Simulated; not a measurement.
**CrH4 (triplet): wB97M-V, B2PLYP, RPA-PBE over vertical spin and charge gaps and displaced geometries, def2-SVP**

Aim: run CrH4 (triplet) with these functionals over vertical spin and charge gaps and displaced geometries, and hold them against the top wave-function level at the same points.

Method: def2-SVP, all electrons in the functionals, frozen cores in the correlation of double hybrids and RPA; program: unnamed code, Gaussian basis.

Plan: wB97M-V, B2PLYP, RPA-PBE, at charge 0, triplet; charge 0, singlet; charge 0, quintet; charge 1, doublet; charge 1, quartet; displaced geometry v1; displaced geometry v2.

16 further runs of the same task are left out: 5 that didn't finish, 11 set aside as unsound or not needed.

### Step 1. The system

The geometry is a PBE0/def2-TZVP stationary point (not a proven minimum).

5 atoms, charge 0, spin multiplicity 3.

Atoms are counted from 1 here; the program's logs count them from 0.

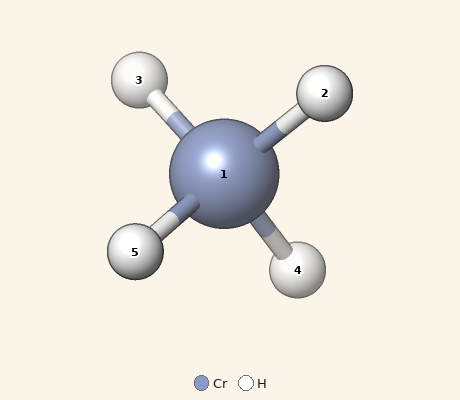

The structure; chromium light blue, hydrogen white; atoms are numbered from 1 in the order of the file.

No dispersion term is added; wB97M-V holds VV10 nonlocal correlation.

The geometry shown and the zero of energy belong to the point charge 0, triplet. The yardstick, UCCSD(T), and other wave-function levels (R restricted, U unrestricted, valence and pair active spaces) come from earlier runs.

### Step 2. wB97M-V, charge 0, triplet

The input, in.yaml:

```yaml
crystal:
  periodic: [false, false, false]
  atoms:
    - {symbol: Cr, position_ang: [0.000000, 0.000000, 0.000000]}
    - {symbol: H, position_ang: [0.919905, 0.921316, 0.918584]}
    - {symbol: H, position_ang: [-0.921510, -0.917008, 0.921282]}
    - {symbol: H, position_ang: [-0.918360, 0.918550, -0.922890]}
    - {symbol: H, position_ang: [0.919965, -0.922858, -0.916975]}
basis:
  gaussian: {orbitals: def2-SVP}
magnetization: {spin_polarized: true, initial_magnetization: 2}
hamiltonian: {xc: {name: wB97M-V}}
output: {forces: true, orbitals: {seedname: orbitals}}
```

On the command line:

```sh
$ dft run in.yaml --threads 1 --pin off --events-out ev --progress --plain --max-ram 2393MiB
```

The program printed, cut to the lines that bear on the results:

```text
Functional definition: wB97M-V
  name "wB97M-V"
  cite "Mardirossian & Head-Gordon, J. Chem. Phys. 144, 214110 (2016) doi:10.1063/1.4952647"
  cite "Becke, J. Chem. Phys. 107, 8554 (1997) doi:10.1063/1.475007"
  cite "Vydrov & Van Voorhis, J. Chem. Phys. 133, 244103 (2010) doi:10.1063/1.3521275"
  # Of w^i u^j: cxij and so on, Table III.
[...]
  gx(w, u) = 1 - cx + cx01*u + cx10*w
  gss(w, u) = css00 + css04*u^4 + css10*w + css20*w^2 + css43*w^4*u^3
  gos(w, u) = cos00 + cos10*w + (cos20 + cos21*u)*w^2 + (cos60 + cos61*u)*w^6
[...]
      + integral(e_c_pw_mod_opposite_spin*gos(b97_w_opposite, b97_u_opposite)) + vv10(b, c)
559 factors; integrals over basis functions are off by at most 7.4e-4 eV
139 factors; integrals over basis functions are off by at most 7.0e-5 eV
[...]
mean field -28475.96912899 eV, -1046.4725637852 hartree, gradient 6.7e-5 eV, S^2 2.258938; 0 other end points of the search recorded, 0 dependent functions left out
[...]
reference -28475.96916066 eV, -1046.4725649492 hartree; 15, 13 occupied and 36, 38 virtual orbitals, 559 factors
Total energy: -28475.96916066 eV, -1046.4725649492 hartree
Atom 0 at     0.000000     0.000000     0.000000 Å, force    -0.000000     0.000000     0.000027 eV/Å
Atom 1 at     0.919905     0.921316     0.918584 Å, force    -0.136967    -0.137177    -0.136784 eV/Å
Atom 2 at    -0.921510    -0.917008     0.921282 Å, force     0.137206     0.136536    -0.137185 eV/Å
Atom 3 at    -0.918360     0.918550    -0.922890 Å, force     0.136749    -0.136777     0.137412 eV/Å
Atom 4 at     0.919965    -0.922858    -0.916975 Å, force    -0.136988     0.137419     0.136531 eV/Å
Dipole moment:    -0.000000     0.000000     0.000003 e Å
```

Wall time 3.7 s (1 thread of AMD EPYC 9B45, shared host); peak memory 0.26 GiB.

From the report: ⟨S²⟩ of the determinant 2.259 (pure triplet: 2.00).

### Step 3. wB97M-V, charge 0, singlet

Changes to in.yaml since step 2:

```diff
@@ -10,3 +10,3 @@
   gaussian: {orbitals: def2-SVP}
-magnetization: {spin_polarized: true, initial_magnetization: 2}
+magnetization: {spin_polarized: true, initial_magnetization: 0}
 hamiltonian: {xc: {name: wB97M-V}}
```

The command is unchanged.

The program printed, cut to the lines that bear on the results:

```text
Functional definition: wB97M-V
  name "wB97M-V"
  cite "Mardirossian & Head-Gordon, J. Chem. Phys. 144, 214110 (2016) doi:10.1063/1.4952647"
  cite "Becke, J. Chem. Phys. 107, 8554 (1997) doi:10.1063/1.475007"
  cite "Vydrov & Van Voorhis, J. Chem. Phys. 133, 244103 (2010) doi:10.1063/1.3521275"
  # Of w^i u^j: cxij and so on, Table III.
[...]
  gx(w, u) = 1 - cx + cx01*u + cx10*w
  gss(w, u) = css00 + css04*u^4 + css10*w + css20*w^2 + css43*w^4*u^3
  gos(w, u) = cos00 + cos10*w + (cos20 + cos21*u)*w^2 + (cos60 + cos61*u)*w^6
[...]
      + integral(e_c_pw_mod_opposite_spin*gos(b97_w_opposite, b97_u_opposite)) + vv10(b, c)
559 factors; integrals over basis functions are off by at most 7.4e-4 eV
139 factors; integrals over basis functions are off by at most 7.0e-5 eV
[...]
mean field -28475.11641020 eV, -1046.4412269476 hartree, gradient 2.8e-9 eV, S^2 1.001079; 7 other end points of the search recorded, 0 dependent functions left out
[...]
reference -28475.11644152 eV, -1046.4412280987 hartree; 14, 14 occupied and 37, 37 virtual orbitals, 559 factors
WARN: the results are in doubt because the forces break the atoms' symmetry
Total energy: -28475.11644152 eV, -1046.4412280987 hartree
Atom 0 at     0.000000     0.000000     0.000000 Å, force     0.000000     0.000000    -0.000001 eV/Å
Atom 1 at     0.919905     0.921316     0.918584 Å, force    -0.309102    -0.313647    -0.308645 eV/Å
Atom 2 at    -0.921510    -0.917008     0.921282 Å, force     0.309641     0.312199    -0.309571 eV/Å
Atom 3 at    -0.918360     0.918550    -0.922890 Å, force     0.308577    -0.312719     0.310111 eV/Å
Atom 4 at     0.919965    -0.922858    -0.916975 Å, force    -0.309116     0.314166     0.308105 eV/Å
Dipole moment:     0.000000    -0.000000    -0.000000 e Å
In doubt: the forces break the atoms' symmetry
```

It took 24 s on 1 thread of AMD EPYC 9B45, shared host; peak memory 0.27 GiB.

From the report: ⟨S²⟩ of the determinant 1.001 (pure singlet: 0.00). The determinant is far from a pure spin state, so its energy mixes those of several spin states (harmless only where they are near-degenerate, as at dissociation). Mind the lines of doubt at the end of the log.

From charge 0, triplet: +0.853 eV.

### Step 4. wB97M-V, charge 0, quintet

Changes to in.yaml since step 3:

```diff
@@ -10,4 +10,4 @@
   gaussian: {orbitals: def2-SVP}
-magnetization: {spin_polarized: true, initial_magnetization: 0}
+magnetization: {spin_polarized: true, initial_magnetization: 4}
 hamiltonian: {xc: {name: wB97M-V}}
-output: {forces: true, orbitals: {seedname: orbitals}}
+output: {orbitals: {seedname: orbitals}}
```

The command is unchanged.

The program printed, cut to the lines that bear on the results:

```text
Functional definition: wB97M-V
  name "wB97M-V"
  cite "Mardirossian & Head-Gordon, J. Chem. Phys. 144, 214110 (2016) doi:10.1063/1.4952647"
  cite "Becke, J. Chem. Phys. 107, 8554 (1997) doi:10.1063/1.475007"
  cite "Vydrov & Van Voorhis, J. Chem. Phys. 133, 244103 (2010) doi:10.1063/1.3521275"
  # Of w^i u^j: cxij and so on, Table III.
[...]
  gx(w, u) = 1 - cx + cx01*u + cx10*w
  gss(w, u) = css00 + css04*u^4 + css10*w + css20*w^2 + css43*w^4*u^3
  gos(w, u) = cos00 + cos10*w + (cos20 + cos21*u)*w^2 + (cos60 + cos61*u)*w^6
[...]
      + integral(e_c_pw_mod_opposite_spin*gos(b97_w_opposite, b97_u_opposite)) + vv10(b, c)
559 factors; integrals over basis functions are off by at most 7.4e-4 eV
139 factors; integrals over basis functions are off by at most 7.0e-5 eV
[...]
mean field -28472.98063990 eV, -1046.3627388370 hartree, gradient 9.2e-6 eV, S^2 6.171825; 11 other end points of the search recorded, 0 dependent functions left out
reference -28472.98067342 eV, -1046.3627400687 hartree; 16, 12 occupied and 35, 39 virtual orbitals, 559 factors
Total energy: -28472.98067342 eV, -1046.3627400687 hartree
```

Wall time 34 s (1 thread of AMD EPYC 9B45, shared host); peak memory 0.27 GiB.

From the report: ⟨S²⟩ of the determinant 6.172 (pure quintet: 6.00).

From charge 0, triplet: +2.988 eV.

### Step 5. wB97M-V, charge 1, doublet

Changes to in.yaml since step 4:

```diff
@@ -10,3 +10,4 @@
   gaussian: {orbitals: def2-SVP}
-magnetization: {spin_polarized: true, initial_magnetization: 4}
+total_charge: 1
+magnetization: {spin_polarized: true, initial_magnetization: 1}
 hamiltonian: {xc: {name: wB97M-V}}
```

The command is unchanged.

The program printed, cut to the lines that bear on the results:

```text
Functional definition: wB97M-V
  name "wB97M-V"
  cite "Mardirossian & Head-Gordon, J. Chem. Phys. 144, 214110 (2016) doi:10.1063/1.4952647"
  cite "Becke, J. Chem. Phys. 107, 8554 (1997) doi:10.1063/1.475007"
  cite "Vydrov & Van Voorhis, J. Chem. Phys. 133, 244103 (2010) doi:10.1063/1.3521275"
  # Of w^i u^j: cxij and so on, Table III.
[...]
  gx(w, u) = 1 - cx + cx01*u + cx10*w
  gss(w, u) = css00 + css04*u^4 + css10*w + css20*w^2 + css43*w^4*u^3
  gos(w, u) = cos00 + cos10*w + (cos20 + cos21*u)*w^2 + (cos60 + cos61*u)*w^6
[...]
      + integral(e_c_pw_mod_opposite_spin*gos(b97_w_opposite, b97_u_opposite)) + vv10(b, c)
559 factors; integrals over basis functions are off by at most 7.4e-4 eV
139 factors; integrals over basis functions are off by at most 7.0e-5 eV
[...]
mean field -28465.37722203 eV, -1046.0833183838 hartree, gradient 2.4e-6 eV, S^2 0.973031; 8 other end points of the search recorded, 0 dependent functions left out
reference -28465.37737223 eV, -1046.0833239036 hartree; 14, 13 occupied and 37, 38 virtual orbitals, 559 factors
Total energy: -28465.37737223 eV, -1046.0833239036 hartree
```

Run time: 14 s. Hardware: 1 thread of AMD EPYC 9B45, shared host; peak memory 0.27 GiB.

From the report: ⟨S²⟩ of the determinant 0.973 (pure doublet: 0.75).

From charge 0, triplet: +10.592 eV.

### Step 6. wB97M-V, charge 1, quartet

Changes to in.yaml since step 5:

```diff
@@ -11,4 +11,4 @@
 total_charge: 1
-magnetization: {spin_polarized: true, initial_magnetization: 1}
+magnetization: {spin_polarized: true, initial_magnetization: 3}
 hamiltonian: {xc: {name: wB97M-V}}
-output: {orbitals: {seedname: orbitals}}
+output: {forces: true, orbitals: {seedname: orbitals}}
```

Same command.

The program printed, cut to the lines that bear on the results:

```text
Functional definition: wB97M-V
  name "wB97M-V"
  cite "Mardirossian & Head-Gordon, J. Chem. Phys. 144, 214110 (2016) doi:10.1063/1.4952647"
  cite "Becke, J. Chem. Phys. 107, 8554 (1997) doi:10.1063/1.475007"
  cite "Vydrov & Van Voorhis, J. Chem. Phys. 133, 244103 (2010) doi:10.1063/1.3521275"
  # Of w^i u^j: cxij and so on, Table III.
[...]
  gx(w, u) = 1 - cx + cx01*u + cx10*w
  gss(w, u) = css00 + css04*u^4 + css10*w + css20*w^2 + css43*w^4*u^3
  gos(w, u) = cos00 + cos10*w + (cos20 + cos21*u)*w^2 + (cos60 + cos61*u)*w^6
[...]
      + integral(e_c_pw_mod_opposite_spin*gos(b97_w_opposite, b97_u_opposite)) + vv10(b, c)
559 factors; integrals over basis functions are off by at most 7.4e-4 eV
139 factors; integrals over basis functions are off by at most 7.0e-5 eV
[...]
mean field -28464.58943450 eV, -1046.0543677262 hartree, gradient 2.0e-5 eV, S^2 4.108891; 8 other end points of the search recorded, 0 dependent functions left out
[...]
reference -28464.58956227 eV, -1046.0543724215 hartree; 15, 12 occupied and 36, 39 virtual orbitals, 559 factors
WARN: the results are in doubt because the forces break the atoms' symmetry
Total energy: -28464.58956227 eV, -1046.0543724215 hartree
Atom 0 at     0.000000     0.000000     0.000000 Å, force    -1.989839     1.996096     1.983370 eV/Å
Atom 1 at     0.919905     0.921316     0.918584 Å, force     0.000051    -0.224687    -0.223637 eV/Å
Atom 2 at    -0.921510    -0.917008     0.921282 Å, force     0.224358    -0.000756    -0.223966 eV/Å
Atom 3 at    -0.918360     0.918550    -0.922890 Å, force     0.223975    -0.224351     0.000678 eV/Å
Atom 4 at     0.919965    -0.922858    -0.916975 Å, force     1.541455    -1.546302    -1.536445 eV/Å
Dipole moment:     0.211821    -0.212487    -0.211132 e Å
In doubt: the forces break the atoms' symmetry
```

It took 14 s on 1 thread of AMD EPYC 9B45, shared host; peak memory 0.26 GiB.

From the report: ⟨S²⟩ of the determinant 4.109 (pure quartet: 3.75). Mind the lines of doubt at the end of the log.

From charge 0, triplet: +11.380 eV.

### Step 7. wB97M-V, displaced geometry v1

The input, in.yaml:

```yaml
crystal:
  periodic: [false, false, false]
  atoms:
    - {symbol: Cr, position_ang: [0.001932, -0.000070, 0.002956]}
    - {symbol: H, position_ang: [0.921004, 0.905103, 0.910387]}
    - {symbol: H, position_ang: [-0.872447, -0.873911, 0.870472]}
    - {symbol: H, position_ang: [-0.972074, 0.898833, -0.943897]}
    - {symbol: H, position_ang: [0.823866, -0.926396, -0.989472]}
basis:
  gaussian: {orbitals: def2-SVP}
magnetization: {spin_polarized: true, initial_magnetization: 2}
hamiltonian: {xc: {name: wB97M-V}}
output: {orbitals: {seedname: orbitals}}
```

Same command.

The program printed, cut to the lines that bear on the results:

```text
Functional definition: wB97M-V
  name "wB97M-V"
  cite "Mardirossian & Head-Gordon, J. Chem. Phys. 144, 214110 (2016) doi:10.1063/1.4952647"
  cite "Becke, J. Chem. Phys. 107, 8554 (1997) doi:10.1063/1.475007"
  cite "Vydrov & Van Voorhis, J. Chem. Phys. 133, 244103 (2010) doi:10.1063/1.3521275"
  # Of w^i u^j: cxij and so on, Table III.
[...]
  gx(w, u) = 1 - cx + cx01*u + cx10*w
  gss(w, u) = css00 + css04*u^4 + css10*w + css20*w^2 + css43*w^4*u^3
  gos(w, u) = cos00 + cos10*w + (cos20 + cos21*u)*w^2 + (cos60 + cos61*u)*w^6
[...]
      + integral(e_c_pw_mod_opposite_spin*gos(b97_w_opposite, b97_u_opposite)) + vv10(b, c)
559 factors; integrals over basis functions are off by at most 6.1e-4 eV
139 factors; integrals over basis functions are off by at most 6.8e-5 eV
[...]
mean field -28475.92703322 eV, -1046.4710167942 hartree, gradient 7.2e-5 eV, S^2 2.230908; 0 other end points of the search recorded, 0 dependent functions left out
reference -28475.92706498 eV, -1046.4710179615 hartree; 15, 13 occupied and 36, 38 virtual orbitals, 559 factors
Total energy: -28475.92706498 eV, -1046.4710179615 hartree
```

It took 4 s on 1 thread of AMD EPYC 9B45, shared host; peak memory 0.26 GiB.

From the report: ⟨S²⟩ of the determinant 2.231 (pure triplet: 2.00).

From charge 0, triplet: +0.042 eV.

### Step 8. wB97M-V, displaced geometry v2

The input, in.yaml:

```yaml
crystal:
  periodic: [false, false, false]
  atoms:
    - {symbol: Cr, position_ang: [0.006593, 0.003480, 0.000803]}
    - {symbol: H, position_ang: [0.761624, 0.933170, 0.930980]}
    - {symbol: H, position_ang: [-1.003171, -0.937578, 0.925498]}
    - {symbol: H, position_ang: [-0.916912, 0.842711, -0.900460]}
    - {symbol: H, position_ang: [0.818354, -1.017831, -0.997428]}
basis:
  gaussian: {orbitals: def2-SVP}
magnetization: {spin_polarized: true, initial_magnetization: 2}
hamiltonian: {xc: {name: wB97M-V}}
output: {orbitals: {seedname: orbitals}}
```

Launched as before.

The program printed, cut to the lines that bear on the results:

```text
Functional definition: wB97M-V
  name "wB97M-V"
  cite "Mardirossian & Head-Gordon, J. Chem. Phys. 144, 214110 (2016) doi:10.1063/1.4952647"
  cite "Becke, J. Chem. Phys. 107, 8554 (1997) doi:10.1063/1.475007"
  cite "Vydrov & Van Voorhis, J. Chem. Phys. 133, 244103 (2010) doi:10.1063/1.3521275"
  # Of w^i u^j: cxij and so on, Table III.
[...]
  gx(w, u) = 1 - cx + cx01*u + cx10*w
  gss(w, u) = css00 + css04*u^4 + css10*w + css20*w^2 + css43*w^4*u^3
  gos(w, u) = cos00 + cos10*w + (cos20 + cos21*u)*w^2 + (cos60 + cos61*u)*w^6
[...]
      + integral(e_c_pw_mod_opposite_spin*gos(b97_w_opposite, b97_u_opposite)) + vv10(b, c)
559 factors; integrals over basis functions are off by at most 6.3e-4 eV
139 factors; integrals over basis functions are off by at most 6.7e-5 eV
[...]
mean field -28475.84685839 eV, -1046.4680704234 hartree, gradient 7.3e-5 eV, S^2 2.262699; 0 other end points of the search recorded, 0 dependent functions left out
reference -28475.84689002 eV, -1046.4680715861 hartree; 15, 13 occupied and 36, 38 virtual orbitals, 559 factors
Total energy: -28475.84689002 eV, -1046.4680715861 hartree
```

Wall time 3.8 s (1 thread of AMD EPYC 9B45, shared host); peak memory 0.26 GiB.

From the report: ⟨S²⟩ of the determinant 2.263 (pure triplet: 2.00).

From charge 0, triplet: +0.122 eV.

### Step 9. B2PLYP, charge 0, triplet

The input, in.yaml:

```yaml
crystal:
  periodic: [false, false, false]
  atoms:
    - {symbol: Cr, position_ang: [0.000000, 0.000000, 0.000000]}
    - {symbol: H, position_ang: [0.919905, 0.921316, 0.918584]}
    - {symbol: H, position_ang: [-0.921510, -0.917008, 0.921282]}
    - {symbol: H, position_ang: [-0.918360, 0.918550, -0.922890]}
    - {symbol: H, position_ang: [0.919965, -0.922858, -0.916975]}
basis:
  gaussian: {orbitals: def2-SVP}
magnetization: {spin_polarized: true, initial_magnetization: 2}
hamiltonian: {xc: {name: B2PLYP}}
correlation: {electrons: outside_noble_gas}
```

Launched as before.

The program printed, cut to the lines that bear on the results:

```text
Functional definition: B2PLYP
  name "B2PLYP"
  cite "Grimme, J. Chem. Phys. 124, 034108 (2006) doi:10.1063/1.2148954"
  cite "Becke, Phys. Rev. A 38, 3098 (1988) doi:10.1103/PhysRevA.38.3098"
  cite "Lee, Yang & Parr, Phys. Rev. B 37, 785 (1988) doi:10.1103/PhysRevB.37.785"
[...]
559 factors; integrals over basis functions are off by at most 7.4e-4 eV
[...]
mean field -28468.34947418 eV, -1046.1925466357 hartree, gradient 1.5e-6 eV, S^2 2.697886; 0 other end points of the search recorded, 0 dependent functions left out
9 core orbitals not correlated: weight in the atoms' cores, before any rotation towards them, 1.000 or more for the frozen orbitals, at most 0.000 for the correlated occupied ones
reference -28468.34960566 eV, -1046.1925514675 hartree; 6, 4 occupied and 36, 38 virtual orbitals, 559 factors
second order -7.09494428 eV of doubles, -0.00000000 eV of singles
Total energy: -28470.26524061 eV, -1046.2629497536 hartree
```

Wall time 0.99 s (1 thread of AMD EPYC 9B45, shared host).

From the report: ⟨S²⟩ of the determinant 2.698 (pure triplet: 2.00). The determinant is far from a pure spin state, so its energy mixes those of several spin states (harmless only where they are near-degenerate, as at dissociation).

### Step 10. B2PLYP, charge 0, singlet

Changes to in.yaml since step 9:

```diff
@@ -10,3 +10,3 @@
   gaussian: {orbitals: def2-SVP}
-magnetization: {spin_polarized: true, initial_magnetization: 2}
+magnetization: {spin_polarized: true, initial_magnetization: 0}
 hamiltonian: {xc: {name: B2PLYP}}
```

Launched as before.

The program printed, cut to the lines that bear on the results:

```text
Functional definition: B2PLYP
  name "B2PLYP"
  cite "Grimme, J. Chem. Phys. 124, 034108 (2006) doi:10.1063/1.2148954"
  cite "Becke, Phys. Rev. A 38, 3098 (1988) doi:10.1103/PhysRevA.38.3098"
  cite "Lee, Yang & Parr, Phys. Rev. B 37, 785 (1988) doi:10.1103/PhysRevB.37.785"
[...]
559 factors; integrals over basis functions are off by at most 7.4e-4 eV
[...]
mean field -28467.07488537 eV, -1046.1457063609 hartree, gradient 8.6e-9 eV, S^2 1.186483; 12 other end points of the search recorded, 0 dependent functions left out
9 core orbitals not correlated: weight in the atoms' cores, before any rotation towards them, 0.999 or more for the frozen orbitals, at most 0.000 for the correlated occupied ones
reference -28467.07501363 eV, -1046.1457110745 hartree; 5, 5 occupied and 37, 37 virtual orbitals, 559 factors
second order -9.07955686 eV of doubles, -0.00000000 eV of singles
Total energy: -28469.52649398 eV, -1046.2358013157 hartree
```

Wall time 18 s (1 thread of AMD EPYC 9B45, shared host).

From the report: ⟨S²⟩ of the determinant 1.186 (pure singlet: 0.00). The determinant is far from a pure spin state, so its energy mixes those of several spin states (harmless only where they are near-degenerate, as at dissociation).

From charge 0, triplet: +0.739 eV.

### Step 11. B2PLYP, charge 0, quintet

Changes to in.yaml since step 10:

```diff
@@ -10,3 +10,3 @@
   gaussian: {orbitals: def2-SVP}
-magnetization: {spin_polarized: true, initial_magnetization: 0}
+magnetization: {spin_polarized: true, initial_magnetization: 4}
 hamiltonian: {xc: {name: B2PLYP}}
```

Same command.

The program printed, cut to the lines that bear on the results:

```text
Functional definition: B2PLYP
  name "B2PLYP"
  cite "Grimme, J. Chem. Phys. 124, 034108 (2006) doi:10.1063/1.2148954"
  cite "Becke, Phys. Rev. A 38, 3098 (1988) doi:10.1103/PhysRevA.38.3098"
  cite "Lee, Yang & Parr, Phys. Rev. B 37, 785 (1988) doi:10.1103/PhysRevB.37.785"
[...]
559 factors; integrals over basis functions are off by at most 7.4e-4 eV
[...]
mean field -28465.74696828 eV, -1046.0969063082 hartree, gradient 3.0e-6 eV, S^2 6.343992; 8 other end points of the search recorded, 0 dependent functions left out
9 core orbitals not correlated: weight in the atoms' cores, before any rotation towards them, 1.000 or more for the frozen orbitals, at most 0.000 for the correlated occupied ones
reference -28465.74710406 eV, -1046.0969112978 hartree; 7, 3 occupied and 35, 39 virtual orbitals, 559 factors
second order -5.84580773 eV of doubles, -0.00000000 eV of singles
Total energy: -28467.32547214 eV, -1046.1549152551 hartree
```

Wall time 7.5 s (1 thread of AMD EPYC 9B45, shared host).

From the report: ⟨S²⟩ of the determinant 6.344 (pure quintet: 6.00).

From charge 0, triplet: +2.940 eV.

(Continued in part 2 of 2.)
